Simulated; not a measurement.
# SiPO (doublet): PBE, BLYP, r2SCAN, B97M-V, PBE0, B3LYP, wB97M-V over vertical spin and charge gaps, def2-QZVPP

Aim: run SiPO (doublet) with these functionals over vertical spin and charge gaps, and hold them against the top wave-function level at the same points.

The runs use an electronic-structure code, Gaussian basis; def2-QZVPP, all electrons in the functionals.

The runs, in order: PBE, BLYP, r2SCAN, B97M-V, PBE0, B3LYP, wB97M-V, at charge 0, doublet; charge 0, quartet; charge 1, singlet; charge 1, triplet.

2 further runs of the same task are left out: 2 set aside as unsound or not needed. Runs told in other sessions of the task aren't counted.

### Step 1. The system

The geometry is a PBE0/def2-TZVP stationary point (not a proven minimum).

3 atoms, charge 0, spin multiplicity 2.

Atoms are counted from 1 here; the program's logs count them from 0.

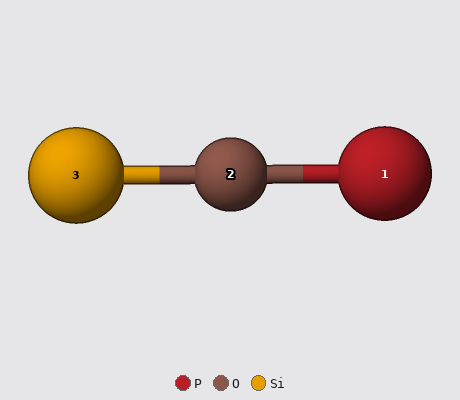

The structure; phosphorus red, oxygen brown, silicon amber; atoms are numbered from 1 in the order of the file.

No dispersion term is added; B97M-V, wB97M-V hold VV10 nonlocal correlation. B3LYP takes the VWN-RPA correlation.

The geometry shown and the zero of energy belong to the point charge 0, doublet. The yardstick, UCCSD(T), and other wave-function levels (R restricted, U unrestricted, valence and pair active spaces) come from earlier runs.

### Step 2. PBE, charge 0, doublet

in.yaml reads:

```yaml
crystal:
  periodic: [false, false, false]
  atoms:
    - {symbol: P, position_ang: [0.000000, 0.000000, -1.622100]}
    - {symbol: O, position_ang: [0.000000, 0.000000, -0.002600]}
    - {symbol: Si, position_ang: [0.000000, 0.000000, 1.624700]}
basis:
  gaussian: {orbitals: "def2-QZVPP.json"}
magnetization: {spin_polarized: true, initial_magnetization: 1}
hamiltonian: {xc: {name: PBE}}
output: {orbitals: {seedname: orbitals}}
```

Command:

```bash
$ dft run in.yaml --threads 1 --pin off --events-out ev --progress --plain --max-ram 2393MiB
```

Output (excerpt; [...] marks lines left out):

```text
Functional definition: PBE
  name "PBE"
  cite "Perdew, Burke & Ernzerhof, Phys. Rev. Lett. 77, 3865 (1996) doi:10.1103/PhysRevLett.77.3865"
  parent pbe
[...]
873 factors; their error is unknown
[...]
mean field -19203.11704306 eV, -705.7015349924 hartree, gradient 2.4e-5 eV, S^2 1.136065; 10 other end points of the search recorded, 0 dependent functions left out
reference -19203.11707826 eV, -705.7015362858 hartree; 19, 18 occupied and 178, 179 virtual orbitals, 873 factors
Total energy: -19203.11707826 eV, -705.7015362858 hartree
```

Run time: 48 s. Hardware: 1 thread of Arm Neoverse V2, shared host; peak memory 0.48 GiB.

From the report: ⟨S²⟩ of the determinant 1.136 (pure doublet: 0.75).

### Step 3. PBE, charge 0, quartet

Edit in.yaml of step 2 so:

```diff
@@ -8,3 +8,3 @@
   gaussian: {orbitals: "def2-QZVPP.json"}
-magnetization: {spin_polarized: true, initial_magnetization: 1}
+magnetization: {spin_polarized: true, initial_magnetization: 3}
 hamiltonian: {xc: {name: PBE}}
```

Launched as before.

Output (excerpt; [...] marks lines left out):

```text
Functional definition: PBE
  name "PBE"
  cite "Perdew, Burke & Ernzerhof, Phys. Rev. Lett. 77, 3865 (1996) doi:10.1103/PhysRevLett.77.3865"
  parent pbe
[...]
873 factors; their error is unknown
[...]
mean field -19202.65239619 eV, -705.6844595348 hartree, gradient 3.8e-5 eV, S^2 3.761352; 4 other end points of the search recorded, 0 dependent functions left out
reference -19202.65243270 eV, -705.6844608763 hartree; 20, 17 occupied and 177, 180 virtual orbitals, 873 factors
Total energy: -19202.65243270 eV, -705.6844608763 hartree
```

Run time: 19 s. Hardware: 1 thread of Arm Neoverse V2, shared host; peak memory 0.4 GiB.

From the report: ⟨S²⟩ of the determinant 3.761 (pure quartet: 3.75).

From charge 0, doublet: +44.8 kJ/mol.

### Step 4. PBE, charge 1, singlet

Edit in.yaml of step 3 so:

```diff
@@ -8,3 +8,4 @@
   gaussian: {orbitals: "def2-QZVPP.json"}
-magnetization: {spin_polarized: true, initial_magnetization: 3}
+total_charge: 1
+magnetization: {spin_polarized: true, initial_magnetization: 0}
 hamiltonian: {xc: {name: PBE}}
```

Same command.

Output (excerpt; [...] marks lines left out):

```text
Functional definition: PBE
  name "PBE"
  cite "Perdew, Burke & Ernzerhof, Phys. Rev. Lett. 77, 3865 (1996) doi:10.1103/PhysRevLett.77.3865"
  parent pbe
[...]
873 factors; their error is unknown
[...]
mean field -19196.01846682 eV, -705.4406671270 hartree, gradient 1.7e-5 eV, S^2 1.011620; 8 other end points of the search recorded, 0 dependent functions left out
reference -19196.01850627 eV, -705.4406685767 hartree; 18, 18 occupied and 179, 179 virtual orbitals, 873 factors
Total energy: -19196.01850627 eV, -705.4406685767 hartree
```

Wall time 47 s (1 thread of Arm Neoverse V2, shared host); peak memory 0.46 GiB.

From the report: ⟨S²⟩ of the determinant 1.012 (pure singlet: 0.00). The determinant of PBE (⟨S²⟩ 1.01) is far from a pure spin state, so its energy mixes those of several spin states; that is harmless only where they are near-degenerate.

From charge 0, doublet: +684.9 kJ/mol.

### Step 5. PBE, charge 1, triplet

Edit in.yaml of step 4 so:

```diff
@@ -9,3 +9,3 @@
 total_charge: 1
-magnetization: {spin_polarized: true, initial_magnetization: 0}
+magnetization: {spin_polarized: true, initial_magnetization: 2}
 hamiltonian: {xc: {name: PBE}}
```

The command is unchanged.

Output (excerpt; [...] marks lines left out):

```text
Functional definition: PBE
  name "PBE"
  cite "Perdew, Burke & Ernzerhof, Phys. Rev. Lett. 77, 3865 (1996) doi:10.1103/PhysRevLett.77.3865"
  parent pbe
[...]
873 factors; their error is unknown
[...]
mean field -19196.27563879 eV, -705.4501180226 hartree, gradient 4.1e-5 eV, S^2 2.009930; 4 other end points of the search recorded, 0 dependent functions left out
reference -19196.27568019 eV, -705.4501195441 hartree; 19, 17 occupied and 178, 180 virtual orbitals, 873 factors
Total energy: -19196.27568019 eV, -705.4501195441 hartree
```

Wall time 16 s (1 thread of Arm Neoverse V2, shared host); peak memory 0.4 GiB.

From the report: ⟨S²⟩ of the determinant 2.010 (pure triplet: 2.00).

From charge 0, doublet: +660.1 kJ/mol.

### Step 6. BLYP, charge 0, doublet

Edit in.yaml of step 5 so:

```diff
@@ -8,5 +8,3 @@
   gaussian: {orbitals: "def2-QZVPP.json"}
-total_charge: 1
-magnetization: {spin_polarized: true, initial_magnetization: 2}
-hamiltonian: {xc: {name: PBE}}
-output: {orbitals: {seedname: orbitals}}
+magnetization: {spin_polarized: true, initial_magnetization: 1}
+hamiltonian: {xc: {name: BLYP}}
```

Launched as before.

Output (excerpt; [...] marks lines left out):

```text
Functional definition: BLYP
  name "BLYP"
  cite "Becke, Phys. Rev. A 38, 3098 (1988) doi:10.1103/PhysRevA.38.3098"
  cite "Lee, Yang & Parr, Phys. Rev. B 37, 785 (1988) doi:10.1103/PhysRevB.37.785"
[...]
873 factors; their error is unknown
[...]
mean field -19213.72033904 eV, -706.0911989323 hartree, gradient 1.7e-5 eV, S^2 1.023875; 9 other end points of the search recorded, 0 dependent functions left out
reference -19213.72060364 eV, -706.0912086560 hartree; 19, 18 occupied and 178, 179 virtual orbitals, 873 factors
Total energy: -19213.72060364 eV, -706.0912086560 hartree
```

Wall time 48 s (1 thread of Arm Neoverse V2, shared host); peak memory 0.48 GiB.

From the report: ⟨S²⟩ of the determinant 1.024 (pure doublet: 0.75).

### Step 7. BLYP, charge 0, quartet

Edit in.yaml of step 6 so:

```diff
@@ -8,3 +8,3 @@
   gaussian: {orbitals: "def2-QZVPP.json"}
-magnetization: {spin_polarized: true, initial_magnetization: 1}
+magnetization: {spin_polarized: true, initial_magnetization: 3}
 hamiltonian: {xc: {name: BLYP}}
```

Same command.

Output (excerpt; [...] marks lines left out):

```text
Functional definition: BLYP
  name "BLYP"
  cite "Becke, Phys. Rev. A 38, 3098 (1988) doi:10.1103/PhysRevA.38.3098"
  cite "Lee, Yang & Parr, Phys. Rev. B 37, 785 (1988) doi:10.1103/PhysRevB.37.785"
[...]
873 factors; their error is unknown
[...]
mean field -19213.18472410 eV, -706.0715154462 hartree, gradient 1.9e-5 eV, S^2 3.758513; 4 other end points of the search recorded, 0 dependent functions left out
reference -19213.18498496 eV, -706.0715250328 hartree; 20, 17 occupied and 177, 180 virtual orbitals, 873 factors
Total energy: -19213.18498496 eV, -706.0715250328 hartree
```

Run time: 19 s. Hardware: 1 thread of Arm Neoverse V2, shared host; peak memory 0.4 GiB.

From the report: ⟨S²⟩ of the determinant 3.759 (pure quartet: 3.75).

From charge 0, doublet: +51.7 kJ/mol.

### Step 8. BLYP, charge 1, singlet

Edit in.yaml of step 7 so:

```diff
@@ -8,3 +8,4 @@
   gaussian: {orbitals: "def2-QZVPP.json"}
-magnetization: {spin_polarized: true, initial_magnetization: 3}
+total_charge: 1
+magnetization: {spin_polarized: true, initial_magnetization: 0}
 hamiltonian: {xc: {name: BLYP}}
```

The command is unchanged.

Output (excerpt; [...] marks lines left out):

```text
Functional definition: BLYP
  name "BLYP"
  cite "Becke, Phys. Rev. A 38, 3098 (1988) doi:10.1103/PhysRevA.38.3098"
  cite "Lee, Yang & Parr, Phys. Rev. B 37, 785 (1988) doi:10.1103/PhysRevB.37.785"
[...]
873 factors; their error is unknown
[...]
mean field -19206.81141922 eV, -705.8373008120 hartree, gradient 1.4e-5 eV, S^2 1.009124; 8 other end points of the search recorded, 0 dependent functions left out
reference -19206.81170157 eV, -705.8373111882 hartree; 18, 18 occupied and 179, 179 virtual orbitals, 873 factors
Total energy: -19206.81170157 eV, -705.8373111882 hartree
```

It took 50 s on 1 thread of Arm Neoverse V2, shared host; peak memory 0.46 GiB.

From the report: ⟨S²⟩ of the determinant 1.009 (pure singlet: 0.00). The determinant of BLYP (⟨S²⟩ 1.01) is far from a pure spin state, so its energy mixes those of several spin states; that is harmless only where they are near-degenerate.

From charge 0, doublet: +666.6 kJ/mol.

### Step 9. BLYP, charge 1, triplet

Edit in.yaml of step 8 so:

```diff
@@ -9,3 +9,3 @@
 total_charge: 1
-magnetization: {spin_polarized: true, initial_magnetization: 0}
+magnetization: {spin_polarized: true, initial_magnetization: 2}
 hamiltonian: {xc: {name: BLYP}}
```

Launched as before.

Output (excerpt; [...] marks lines left out):

```text
Functional definition: BLYP
  name "BLYP"
  cite "Becke, Phys. Rev. A 38, 3098 (1988) doi:10.1103/PhysRevA.38.3098"
  cite "Lee, Yang & Parr, Phys. Rev. B 37, 785 (1988) doi:10.1103/PhysRevB.37.785"
[...]
873 factors; their error is unknown
[...]
mean field -19207.02074530 eV, -705.8449934036 hartree, gradient 1.8e-5 eV, S^2 2.006934; 4 other end points of the search recorded, 0 dependent functions left out
reference -19207.02103022 eV, -705.8450038740 hartree; 19, 17 occupied and 178, 180 virtual orbitals, 873 factors
Total energy: -19207.02103022 eV, -705.8450038740 hartree
```

It took 18 s on 1 thread of Arm Neoverse V2, shared host; peak memory 0.4 GiB.

From the report: ⟨S²⟩ of the determinant 2.007 (pure triplet: 2.00).

From charge 0, doublet: +646.4 kJ/mol.

### Step 10. r2SCAN, charge 0, doublet

Edit in.yaml of step 9 so:

```diff
@@ -8,4 +8,3 @@
   gaussian: {orbitals: "def2-QZVPP.json"}
-total_charge: 1
-magnetization: {spin_polarized: true, initial_magnetization: 2}
-hamiltonian: {xc: {name: BLYP}}
+magnetization: {spin_polarized: true, initial_magnetization: 1}
+hamiltonian: {xc: {name: r2SCAN}}
```

Same command.

Output (excerpt; [...] marks lines left out):

```text
Functional definition: r2SCAN
  name "r2SCAN"
  cite "Furness, Kaplan, Ning, Perdew & Sun, J. Phys. Chem. Lett. 11, 8208 (2020) doi:10.1021/acs.jpclett.0c02405"
  cite "Furness, Kaplan, Ning, Perdew & Sun, J. Phys. Chem. Lett. 11, 9248 (2020) doi:10.1021/acs.jpclett.0c03077"
  parent r2scan
[...]
873 factors; their error is unknown
[...]
mean field -19210.82184022 eV, -705.9846810654 hartree, gradient 5.4e-5 eV, S^2 1.396270; 8 other end points of the search recorded, 0 dependent functions left out
reference -19210.82185551 eV, -705.9846816272 hartree; 19, 18 occupied and 178, 179 virtual orbitals, 873 factors
Total energy: -19210.82185551 eV, -705.9846816272 hartree
```

Run time: 81 s. Hardware: 1 thread of Arm Neoverse V2, shared host; peak memory 0.52 GiB.

From the report: ⟨S²⟩ of the determinant 1.396 (pure doublet: 0.75). The determinant of r2SCAN (⟨S²⟩ 1.40) is far from a pure spin state, so its energy mixes those of several spin states; that is harmless only where they are near-degenerate.

### Step 11. r2SCAN, charge 0, quartet

Edit in.yaml of step 10 so:

```diff
@@ -8,3 +8,3 @@
   gaussian: {orbitals: "def2-QZVPP.json"}
-magnetization: {spin_polarized: true, initial_magnetization: 1}
+magnetization: {spin_polarized: true, initial_magnetization: 3}
 hamiltonian: {xc: {name: r2SCAN}}
```

Launched as before.

Output (excerpt; [...] marks lines left out):

```text
Functional definition: r2SCAN
  name "r2SCAN"
  cite "Furness, Kaplan, Ning, Perdew & Sun, J. Phys. Chem. Lett. 11, 8208 (2020) doi:10.1021/acs.jpclett.0c02405"
  cite "Furness, Kaplan, Ning, Perdew & Sun, J. Phys. Chem. Lett. 11, 9248 (2020) doi:10.1021/acs.jpclett.0c03077"
  parent r2scan
[...]
873 factors; their error is unknown
[...]
mean field -19210.48129483 eV, -705.9721662531 hartree, gradient 2.4e-5 eV, S^2 3.776729; 1 other end points of the search recorded, 0 dependent functions left out
reference -19210.48130981 eV, -705.9721668037 hartree; 20, 17 occupied and 177, 180 virtual orbitals, 873 factors
Total energy: -19210.48130981 eV, -705.9721668037 hartree
```

Run time: 22 s. Hardware: 1 thread of Arm Neoverse V2, shared host; peak memory 0.42 GiB.

From the report: ⟨S²⟩ of the determinant 3.777 (pure quartet: 3.75).

From charge 0, doublet: +32.9 kJ/mol.

### Step 12. r2SCAN, charge 1, singlet

Edit in.yaml of step 11 so:

```diff
@@ -8,3 +8,4 @@
   gaussian: {orbitals: "def2-QZVPP.json"}
-magnetization: {spin_polarized: true, initial_magnetization: 3}
+total_charge: 1
+magnetization: {spin_polarized: true, initial_magnetization: 0}
 hamiltonian: {xc: {name: r2SCAN}}
```

Same command.

Output (excerpt; [...] marks lines left out):

```text
Functional definition: r2SCAN
  name "r2SCAN"
  cite "Furness, Kaplan, Ning, Perdew & Sun, J. Phys. Chem. Lett. 11, 8208 (2020) doi:10.1021/acs.jpclett.0c02405"
  cite "Furness, Kaplan, Ning, Perdew & Sun, J. Phys. Chem. Lett. 11, 9248 (2020) doi:10.1021/acs.jpclett.0c03077"
  parent r2scan
[...]
873 factors; their error is unknown
[...]
mean field -19203.68811913 eV, -705.7225216507 hartree, gradient 2.5e-5 eV, S^2 1.026332; 9 other end points of the search recorded, 0 dependent functions left out
reference -19203.68813482 eV, -705.7225222272 hartree; 18, 18 occupied and 179, 179 virtual orbitals, 873 factors
Total energy: -19203.68813482 eV, -705.7225222272 hartree
```

Run time: 2 min. Hardware: 1 thread of Arm Neoverse V2, shared host; peak memory 0.55 GiB.

From the report: ⟨S²⟩ of the determinant 1.026 (pure singlet: 0.00). The determinant of r2SCAN (⟨S²⟩ 1.03) is far from a pure spin state, so its energy mixes those of several spin states; that is harmless only where they are near-degenerate.

From charge 0, doublet: +688.3 kJ/mol.

### Step 13. r2SCAN, charge 1, triplet

Edit in.yaml of step 12 so:

```diff
@@ -9,3 +9,3 @@
 total_charge: 1
-magnetization: {spin_polarized: true, initial_magnetization: 0}
+magnetization: {spin_polarized: true, initial_magnetization: 2}
 hamiltonian: {xc: {name: r2SCAN}}
```

Launched as before.

Output (excerpt; [...] marks lines left out):

```text
Functional definition: r2SCAN
  name "r2SCAN"
  cite "Furness, Kaplan, Ning, Perdew & Sun, J. Phys. Chem. Lett. 11, 8208 (2020) doi:10.1021/acs.jpclett.0c02405"
  cite "Furness, Kaplan, Ning, Perdew & Sun, J. Phys. Chem. Lett. 11, 9248 (2020) doi:10.1021/acs.jpclett.0c03077"
  parent r2scan
[...]
873 factors; their error is unknown
[...]
mean field -19203.93381058 eV, -705.7315506450 hartree, gradient 5.2e-5 eV, S^2 2.022535; 0 other end points of the search recorded, 0 dependent functions left out
reference -19203.93382644 eV, -705.7315512279 hartree; 19, 17 occupied and 178, 180 virtual orbitals, 873 factors
Total energy: -19203.93382644 eV, -705.7315512279 hartree
```

Wall time 15 s (1 thread of Arm Neoverse V2, shared host); peak memory 0.28 GiB.

From the report: ⟨S²⟩ of the determinant 2.023 (pure triplet: 2.00).

From charge 0, doublet: +664.6 kJ/mol.

### Step 14. B97M-V, charge 0, doublet

Edit in.yaml of step 13 so:

```diff
@@ -8,4 +8,3 @@
   gaussian: {orbitals: "def2-QZVPP.json"}
-total_charge: 1
-magnetization: {spin_polarized: true, initial_magnetization: 2}
-hamiltonian: {xc: {name: r2SCAN}}
+magnetization: {spin_polarized: true, initial_magnetization: 1}
+hamiltonian: {xc: {name: B97M-V}}
```

The command is unchanged.

Output (excerpt; [...] marks lines left out):

```text
Functional definition: B97M-V
  name "B97M-V"
  cite "Mardirossian & Head-Gordon, J. Chem. Phys. 142, 074111 (2015) doi:10.1063/1.4907719"
  cite "Becke, J. Chem. Phys. 107, 8554 (1997) doi:10.1063/1.475007"
  cite "Vydrov & Van Voorhis, J. Chem. Phys. 133, 244103 (2010) doi:10.1063/1.3521275"
  # Of w^i u^j: cxij and so on, Table III.
[...]
  gx(w, u) = cx00 + cx01*u + cx02*u^2 + (cx10 + cx11*u)*w
[...]
  gos(w, u) = cos00 + cos01*u + cos03*u^3 + cos10*w + cos32*w^3*u^2
[...]
      + integral(e_c_pw_mod_opposite_spin*gos(b97_w_opposite, b97_u_opposite)) + vv10(b, c)
873 factors; their error is unknown
[...]
mean field -19208.00932280 eV, -705.8813229567 hartree, gradient 3.5e-5 eV, S^2 1.185129; 10 other end points of the search recorded, 0 dependent functions left out
reference -19208.00937468 eV, -705.8813248630 hartree; 19, 18 occupied and 178, 179 virtual orbitals, 873 factors
Total energy: -19208.00937468 eV, -705.8813248630 hartree
```

Wall time 2.1 min (1 thread of Arm Neoverse V2, shared host); peak memory 0.59 GiB.

From the report: ⟨S²⟩ of the determinant 1.185 (pure doublet: 0.75).

### Step 15. B97M-V, charge 0, quartet

Edit in.yaml of step 14 so:

```diff
@@ -8,3 +8,3 @@
   gaussian: {orbitals: "def2-QZVPP.json"}
-magnetization: {spin_polarized: true, initial_magnetization: 1}
+magnetization: {spin_polarized: true, initial_magnetization: 3}
 hamiltonian: {xc: {name: B97M-V}}
```

The command is unchanged.

Output (excerpt; [...] marks lines left out):

```text
Functional definition: B97M-V
  name "B97M-V"
  cite "Mardirossian & Head-Gordon, J. Chem. Phys. 142, 074111 (2015) doi:10.1063/1.4907719"
  cite "Becke, J. Chem. Phys. 107, 8554 (1997) doi:10.1063/1.475007"
  cite "Vydrov & Van Voorhis, J. Chem. Phys. 133, 244103 (2010) doi:10.1063/1.3521275"
  # Of w^i u^j: cxij and so on, Table III.
[...]
  gx(w, u) = cx00 + cx01*u + cx02*u^2 + (cx10 + cx11*u)*w
[...]
  gos(w, u) = cos00 + cos01*u + cos03*u^3 + cos10*w + cos32*w^3*u^2
[...]
      + integral(e_c_pw_mod_opposite_spin*gos(b97_w_opposite, b97_u_opposite)) + vv10(b, c)
873 factors; their error is unknown
[...]
mean field -19207.60771718 eV, -705.8665642222 hartree, gradient 5.6e-5 eV, S^2 3.765183; 1 other end points of the search recorded, 0 dependent functions left out
reference -19207.60776925 eV, -705.8665661357 hartree; 20, 17 occupied and 177, 180 virtual orbitals, 873 factors
Total energy: -19207.60776925 eV, -705.8665661357 hartree
```

It took 32 s on 1 thread of Arm Neoverse V2, shared host; peak memory 0.47 GiB.

From the report: ⟨S²⟩ of the determinant 3.765 (pure quartet: 3.75).

From charge 0, doublet: +38.7 kJ/mol.

### Step 16. B97M-V, charge 1, singlet

Edit in.yaml of step 15 so:

```diff
@@ -8,3 +8,4 @@
   gaussian: {orbitals: "def2-QZVPP.json"}
-magnetization: {spin_polarized: true, initial_magnetization: 3}
+total_charge: 1
+magnetization: {spin_polarized: true, initial_magnetization: 0}
 hamiltonian: {xc: {name: B97M-V}}
```

Same command.

Output (excerpt; [...] marks lines left out):

```text
Functional definition: B97M-V
  name "B97M-V"
  cite "Mardirossian & Head-Gordon, J. Chem. Phys. 142, 074111 (2015) doi:10.1063/1.4907719"
  cite "Becke, J. Chem. Phys. 107, 8554 (1997) doi:10.1063/1.475007"
  cite "Vydrov & Van Voorhis, J. Chem. Phys. 133, 244103 (2010) doi:10.1063/1.3521275"
  # Of w^i u^j: cxij and so on, Table III.
[...]
  gx(w, u) = cx00 + cx01*u + cx02*u^2 + (cx10 + cx11*u)*w
[...]
  gos(w, u) = cos00 + cos01*u + cos03*u^3 + cos10*w + cos32*w^3*u^2
[...]
      + integral(e_c_pw_mod_opposite_spin*gos(b97_w_opposite, b97_u_opposite)) + vv10(b, c)
873 factors; their error is unknown
[...]
mean field -19200.88807751 eV, -705.6196220192 hartree, gradient 1.6e-5 eV, S^2 1.012356; 9 other end points of the search recorded, 0 dependent functions left out
reference -19200.88813605 eV, -705.6196241704 hartree; 18, 18 occupied and 179, 179 virtual orbitals, 873 factors
Total energy: -19200.88813605 eV, -705.6196241704 hartree
```

Run time: 1.9 min. Hardware: 1 thread of Arm Neoverse V2, shared host; peak memory 0.58 GiB.

From the report: ⟨S²⟩ of the determinant 1.012 (pure singlet: 0.00). The determinant of B97M-V (⟨S²⟩ 1.01) is far from a pure spin state, so its energy mixes those of several spin states; that is harmless only where they are near-degenerate.

From charge 0, doublet: +687.1 kJ/mol.

### Step 17. B97M-V, charge 1, triplet

Edit in.yaml of step 16 so:

```diff
@@ -9,3 +9,3 @@
 total_charge: 1
-magnetization: {spin_polarized: true, initial_magnetization: 0}
+magnetization: {spin_polarized: true, initial_magnetization: 2}
 hamiltonian: {xc: {name: B97M-V}}
```

Same command.

Output (excerpt; [...] marks lines left out):

```text
Functional definition: B97M-V
  name "B97M-V"
  cite "Mardirossian & Head-Gordon, J. Chem. Phys. 142, 074111 (2015) doi:10.1063/1.4907719"
  cite "Becke, J. Chem. Phys. 107, 8554 (1997) doi:10.1063/1.475007"
  cite "Vydrov & Van Voorhis, J. Chem. Phys. 133, 244103 (2010) doi:10.1063/1.3521275"
  # Of w^i u^j: cxij and so on, Table III.
[...]
  gx(w, u) = cx00 + cx01*u + cx02*u^2 + (cx10 + cx11*u)*w
[...]
  gos(w, u) = cos00 + cos01*u + cos03*u^3 + cos10*w + cos32*w^3*u^2
[...]
      + integral(e_c_pw_mod_opposite_spin*gos(b97_w_opposite, b97_u_opposite)) + vv10(b, c)
873 factors; their error is unknown
[...]
mean field -19201.23456959 eV, -705.6323553682 hartree, gradient 2.3e-5 eV, S^2 2.015300; 6 other end points of the search recorded, 0 dependent functions left out
reference -19201.23463021 eV, -705.6323575959 hartree; 19, 17 occupied and 178, 180 virtual orbitals, 873 factors
Total energy: -19201.23463021 eV, -705.6323575959 hartree
```

Wall time 68 s (1 thread of Arm Neoverse V2, shared host); peak memory 0.58 GiB.

From the report: ⟨S²⟩ of the determinant 2.015 (pure triplet: 2.00).

From charge 0, doublet: +653.7 kJ/mol.

(Part 1 of 2 ends here.)
